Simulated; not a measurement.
# CH₈MgOSi: geometry relaxation (part 1 of 2)

The run: geometry relaxation of CH₈MgOSi. Method and program: RKS PBE0-D4/def2-TZVP.

The geometry is a transition state displaced along its imaginary mode. The reaction was set up to form Mg1–O5 and H2–H4 and to break Mg1–H2 and H4–O5 (atoms counted from 1 in the order of the input); sticks are drawn by distance alone. Figures and captions count atoms from 1; the log counts them from 0 in places.

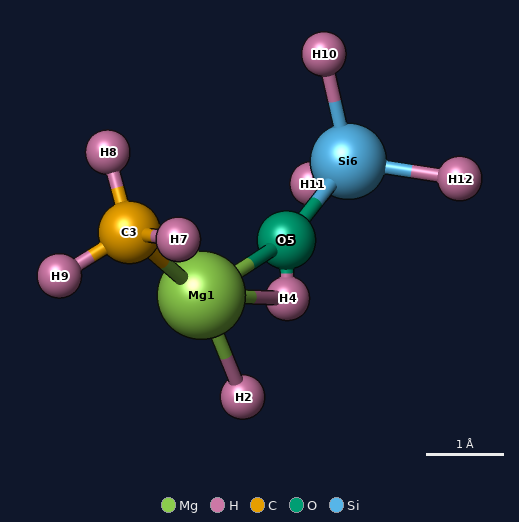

*The structure as given in the input (ball-and-stick view, seen at a tilt; atoms are numbered from 1 in the order of the input). Sticks mark near contacts.*

Bond lengths as drawn: C–H 1.09 to 1.10 Å, C–Mg 2.09 Å, H–Mg 1.77 to 2.03 Å, H–O 0.77 Å, H–Si 1.48 to 1.49 Å, Mg–O 2.08 Å and O–Si 1.69 Å.

The input:
```yaml
crystal:
  periodic: [false, false, false]
  atoms:
    - {symbol: Mg, position_ang: [0.646720, -1.095467, -0.047504]}
    - {symbol: H, position_ang: [0.789946, -1.110822, -1.808836]}
    - {symbol: C, position_ang: [1.006086, -1.820717, 1.875426]}
    - {symbol: H, position_ang: [-0.006538, 0.191816, -1.479728]}
    - {symbol: O, position_ang: [-0.306455, 0.558240, -0.876701]}
    - {symbol: Si, position_ang: [-1.169759, 2.004658, -1.060893]}
    - {symbol: H, position_ang: [2.009954, -1.541692, 2.208940]}
    - {symbol: H, position_ang: [0.305038, -1.487506, 2.640427]}
    - {symbol: H, position_ang: [0.970888, -2.917515, 1.858303]}
    - {symbol: H, position_ang: [-1.722689, 2.387411, 0.263757]}
    - {symbol: H, position_ang: [-2.262609, 1.771767, -2.025536]}
    - {symbol: H, position_ang: [-0.260582, 3.059827, -1.547556]}
basis:
  gaussian: {orbitals: def2-TZVP}
hamiltonian: {xc: pbe0, dispersion: d4}
relax: {f_tol: 0.005, max_steps: 200}
```

Hardware: 4 threads of Arm Neoverse V1, 23 GiB of memory available, shared host.

Launch command:
```bash
dft run in.yaml --threads 4 --pin off --events-out ev --progress --plain --max-ram 9574MiB
```

The program's output:
```
Functional definition: PBE0
  name "PBE0"
  cite "Adamo & Barone, J. Chem. Phys. 110, 6158 (1999) doi:10.1063/1.478522"
  cite "Perdew, Burke & Ernzerhof, Phys. Rev. Lett. 77, 3865 (1996) doi:10.1103/PhysRevLett.77.3865"
  parent pbe
  parameter a = 0.25
  parameter kappa = 0.804
  parameter beta = 0.06672455060314922
  exchange = (1 - a)*pbe_x(kappa = kappa, mu = beta*pi^2/3) + a*exact_x
  correlation = pbe_c(beta = beta)
1239 factors; their error is unknown
mean field evaluation 1: about -16515.3470 eV, gradient 7.7e1 eV
mean field evaluation 2: about -16502.9413 eV, gradient 1.0e2 eV
mean field evaluation 4: about -16526.6726 eV, gradient 6.0e0 eV
mean field evaluation 8: about -16526.7519 eV, gradient 2.1e-2 eV
mean field evaluation 16: about -16526.8069 eV, gradient 1.2e-5 eV
mean field -16526.80685178 eV, -607.3489495308 hartree, gradient 1.2e-5 eV, S^2 0.000000; 0 other end points of the search recorded, 0 dependent functions left out
the calculation of the forces begins
reference -16526.80689821 eV, -607.3489512371 hartree; 24, 24 occupied and 155, 155 virtual orbitals, 1239 factors
relax step   1: F+E_penalty+E_count = -16526.96493992 eV  Δ(F+E_penalty+E_count) = +0.000e0 eV  max|allowed force component| = 1.731e1 eV/Å  Δτ_max = 0.0000 Å  (26 SCF iters, accepted)
these checks for a lower state are left out or cut short: starts, cluster_reference, orbital_swaps, neighbouring_geometries, increment
1239 factors; their error is unknown
mean field -16528.72693954 eV, -607.4195114545 hartree, gradient 1.4e-5 eV, S^2 0.000000; 0 other end points of the search recorded, 0 dependent functions left out
[... from here on the field's lines of each further geometry are left out, up to the last ...]
relax step   2: F+E_penalty+E_count = -16528.88313212 eV  Δ(F+E_penalty+E_count) = -1.918e0 eV  max|allowed force component| = 1.382e0 eV/Å  Δτ_max = 0.1950 Å  (36 SCF iters, accepted)
relax step   3: F+E_penalty+E_count = -16528.90987546 eV  Δ(F+E_penalty+E_count) = -2.674e-2 eV  max|allowed force component| = 8.364e-1 eV/Å  Δτ_max = 0.0574 Å  (30 SCF iters, accepted)
relax step   4: F+E_penalty+E_count = -16528.93274627 eV  Δ(F+E_penalty+E_count) = -2.287e-2 eV  max|allowed force component| = 1.275e-1 eV/Å  Δτ_max = 0.1047 Å  (29 SCF iters, accepted)
relax step   5: F+E_penalty+E_count = -16528.94070883 eV  Δ(F+E_penalty+E_count) = -7.963e-3 eV  max|allowed force component| = 2.501e-1 eV/Å  Δτ_max = 0.1260 Å  (29 SCF iters, accepted)
relax step   6: F+E_penalty+E_count = -16528.94393728 eV  Δ(F+E_penalty+E_count) = -3.228e-3 eV  max|allowed force component| = 2.623e-1 eV/Å  Δτ_max = 0.0716 Å  (29 SCF iters, accepted)
relax step   7: F+E_penalty+E_count = -16528.94762953 eV  Δ(F+E_penalty+E_count) = -3.692e-3 eV  max|allowed force component| = 1.604e-1 eV/Å  Δτ_max = 0.1116 Å  (30 SCF iters, accepted)
relax step   8: F+E_penalty+E_count = -16528.95003273 eV  Δ(F+E_penalty+E_count) = -2.403e-3 eV  max|allowed force component| = 1.308e-1 eV/Å  Δτ_max = 0.0794 Å  (29 SCF iters, accepted)
relax step   9: F+E_penalty+E_count = -16528.95417525 eV  Δ(F+E_penalty+E_count) = -4.143e-3 eV  max|allowed force component| = 9.566e-2 eV/Å  Δτ_max = 0.1716 Å  (31 SCF iters, accepted)
relax step  10: F+E_penalty+E_count = -16528.95582550 eV  Δ(F+E_penalty+E_count) = -1.650e-3 eV  max|allowed force component| = 1.011e-1 eV/Å  Δτ_max = 0.0633 Å  (30 SCF iters, accepted)
relax step  11: F+E_penalty+E_count = -16528.95862007 eV  Δ(F+E_penalty+E_count) = -2.795e-3 eV  max|allowed force component| = 1.534e-1 eV/Å  Δτ_max = 0.1539 Å  (28 SCF iters, accepted)
relax step  12: F+E_penalty+E_count = -16528.95952763 eV  Δ(F+E_penalty+E_count) = -9.076e-4 eV  max|allowed force component| = 1.389e-1 eV/Å  Δτ_max = 0.1098 Å  (29 SCF iters, accepted)
relax step  13: F+E_penalty+E_count = -16528.96178772 eV  Δ(F+E_penalty+E_count) = -2.260e-3 eV  max|allowed force component| = 1.485e-1 eV/Å  Δτ_max = 0.0619 Å  (29 SCF iters, accepted)
relax step  14: F+E_penalty+E_count = -16528.96318214 eV  Δ(F+E_penalty+E_count) = -1.394e-3 eV  max|allowed force component| = 2.082e-2 eV/Å  Δτ_max = 0.0256 Å  (31 SCF iters, accepted)
relax step  15: F+E_penalty+E_count = -16528.96358531 eV  Δ(F+E_penalty+E_count) = -4.032e-4 eV  max|allowed force component| = 6.230e-2 eV/Å  Δτ_max = 0.0476 Å  (30 SCF iters, accepted)
relax step  16: F+E_penalty+E_count = -16528.96387385 eV  Δ(F+E_penalty+E_count) = -2.885e-4 eV  max|allowed force component| = 4.632e-2 eV/Å  Δτ_max = 0.0570 Å  (30 SCF iters, accepted)
relax step  17: F+E_penalty+E_count = -16528.96410007 eV  Δ(F+E_penalty+E_count) = -2.262e-4 eV  max|allowed force component| = 3.885e-2 eV/Å  Δτ_max = 0.0509 Å  (29 SCF iters, accepted)
relax step  18: F+E_penalty+E_count = -16528.96433245 eV  Δ(F+E_penalty+E_count) = -2.324e-4 eV  max|allowed force component| = 6.456e-2 eV/Å  Δτ_max = 0.0552 Å  (29 SCF iters, accepted)
relax step  19: F+E_penalty+E_count = -16528.96464828 eV  Δ(F+E_penalty+E_count) = -3.158e-4 eV  max|allowed force component| = 6.933e-2 eV/Å  Δτ_max = 0.0334 Å  (30 SCF iters, accepted)
relax step  20: F+E_penalty+E_count = -16528.96463826 eV  Δ(F+E_penalty+E_count) = +1.003e-5 eV  max|allowed force component| = 1.329e-1 eV/Å  Δτ_max = 0.0814 Å  (30 SCF iters, rejected (line search))
relax step  21: F+E_penalty+E_count = -16528.96518110 eV  Δ(F+E_penalty+E_count) = -5.328e-4 eV  max|allowed force component| = 3.448e-2 eV/Å  Δτ_max = 0.0397 Å  (29 SCF iters, accepted)
relax step  22: F+E_penalty+E_count = -16528.96533232 eV  Δ(F+E_penalty+E_count) = -1.512e-4 eV  max|allowed force component| = 1.084e-1 eV/Å  Δτ_max = 0.0977 Å  (29 SCF iters, accepted)
relax step  23: F+E_penalty+E_count = -16528.96599514 eV  Δ(F+E_penalty+E_count) = -6.628e-4 eV  max|allowed force component| = 3.634e-2 eV/Å  Δτ_max = 0.0069 Å  (31 SCF iters, accepted)
relax step  24: F+E_penalty+E_count = -16528.96633883 eV  Δ(F+E_penalty+E_count) = -3.437e-4 eV  max|allowed force component| = 7.855e-3 eV/Å  Δτ_max = 0.0345 Å  (30 SCF iters, accepted)
relax step  25: F+E_penalty+E_count = -16528.96502893 eV  Δ(F+E_penalty+E_count) = +1.310e-3 eV  max|allowed force component| = 1.971e-1 eV/Å  Δτ_max = 0.1617 Å  (28 SCF iters, rejected (line search))
relax step  26: F+E_penalty+E_count = -16528.96477422 eV  Δ(F+E_penalty+E_count) = +1.565e-3 eV  max|allowed force component| = 3.518e-1 eV/Å  Δτ_max = 0.0062 Å  (32 SCF iters, rejected (line search))
relax step  27: F+E_penalty+E_count = -16528.96636847 eV  Δ(F+E_penalty+E_count) = -2.964e-5 eV  max|allowed force component| = 3.090e-3 eV/Å  Δτ_max = 0.0031 Å  (23 SCF iters, accepted)
relax step  28: F+E_penalty+E_count = -16528.96694392 eV  Δ(F+E_penalty+E_count) = -5.755e-4 eV  max|allowed force component| = 3.349e-2 eV/Å  Δτ_max = 0.0891 Å  (30 SCF iters, accepted)
relax step  29: F+E_penalty+E_count = -16528.96522002 eV  Δ(F+E_penalty+E_count) = +1.724e-3 eV  max|allowed force component| = 2.037e-1 eV/Å  Δτ_max = 0.1307 Å  (27 SCF iters, rejected (line search))
relax step  30: F+E_penalty+E_count = -16528.96651717 eV  Δ(F+E_penalty+E_count) = +4.268e-4 eV  max|allowed force component| = 6.031e-2 eV/Å  Δτ_max = 0.0098 Å  (31 SCF iters, rejected (line search))
relax step  31: F+E_penalty+E_count = -16528.96704578 eV  Δ(F+E_penalty+E_count) = -1.019e-4 eV  max|allowed force component| = 1.282e-2 eV/Å  Δτ_max = 0.0047 Å  (24 SCF iters, accepted)
relax step  32: F+E_penalty+E_count = -16528.96723636 eV  Δ(F+E_penalty+E_count) = -1.906e-4 eV  max|allowed force component| = 2.108e-3 eV/Å  Δτ_max = 0.0266 Å  (32 SCF iters, accepted)
relax step  33: F+E_penalty+E_count = -16528.96681804 eV  Δ(F+E_penalty+E_count) = +4.183e-4 eV  max|allowed force component| = 1.310e-1 eV/Å  Δτ_max = 0.1117 Å  (28 SCF iters, rejected (line search))
relax step  34: F+E_penalty+E_count = -16528.96753361 eV  Δ(F+E_penalty+E_count) = -2.973e-4 eV  max|allowed force component| = 2.211e-2 eV/Å  Δτ_max = 0.0543 Å  (29 SCF iters, accepted)
relax step  35: F+E_penalty+E_count = -16528.96760551 eV  Δ(F+E_penalty+E_count) = -7.190e-5 eV  max|allowed force component| = 5.855e-2 eV/Å  Δτ_max = 0.0549 Å  (30 SCF iters, accepted)
relax step  36: F+E_penalty+E_count = -16528.96780185 eV  Δ(F+E_penalty+E_count) = -1.963e-4 eV  max|allowed force component| = 2.847e-2 eV/Å  Δτ_max = 0.0094 Å  (32 SCF iters, accepted)
relax step  37: F+E_penalty+E_count = -16528.96788417 eV  Δ(F+E_penalty+E_count) = -8.233e-5 eV  max|allowed force component| = 8.062e-3 eV/Å  Δτ_max = 0.0235 Å  (31 SCF iters, accepted)
relax step  38: F+E_penalty+E_count = -16528.96796611 eV  Δ(F+E_penalty+E_count) = -8.194e-5 eV  max|allowed force component| = 2.111e-3 eV/Å  Δτ_max = 0.0260 Å  (29 SCF iters, accepted)
relax step  39: F+E_penalty+E_count = -16528.96795397 eV  Δ(F+E_penalty+E_count) = +1.215e-5 eV  max|allowed force component| = 2.976e-2 eV/Å  Δτ_max = 0.0497 Å  (29 SCF iters, rejected (line search))
the calculation of the forces begins
reference -16528.79323221 eV, -607.4219476651 hartree; 24, 24 occupied and 155, 155 virtual orbitals, 1239 factors
relax step  40: F+E_penalty+E_count = -16528.96799880 eV  Δ(F+E_penalty+E_count) = -3.268e-5 eV  max|allowed force component| = 4.508e-3 eV/Å  Δτ_max = 0.0243 Å  (29 SCF iters, accepted)
```

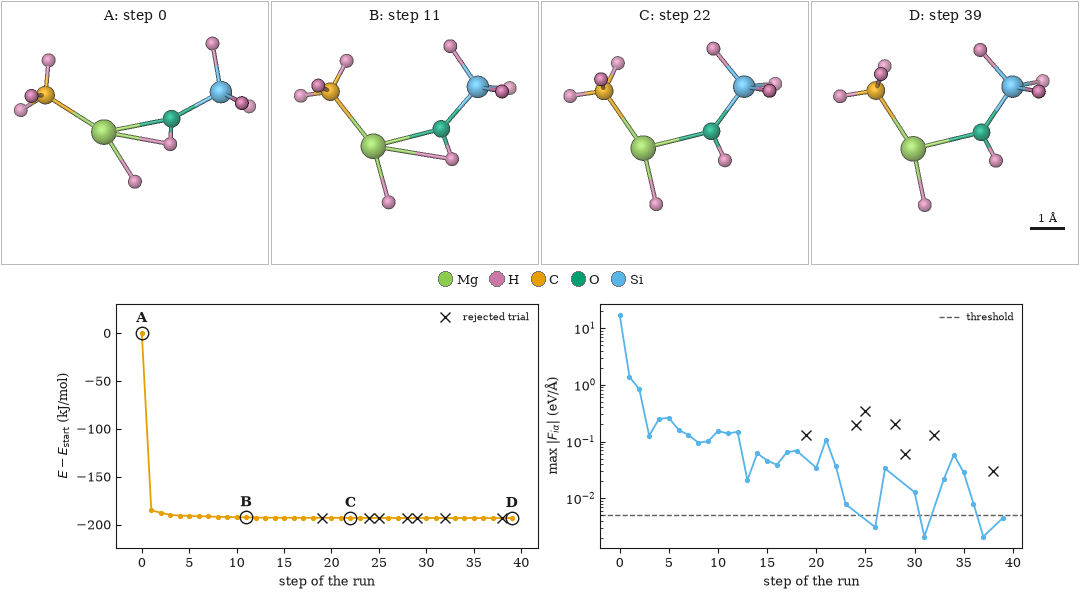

*Frames of the relaxation (ball-and-stick view, seen on its broad side) above the curves, on which the letters mark them (the first geometry is step 0 here and step 1 in the log).*

Run time: the PBE0-D4/def2-TZVP run behind this (12 atoms in its input) took 1.8 min on 4 threads of Arm Neoverse V1. The machine was shared, and the program was a development build.
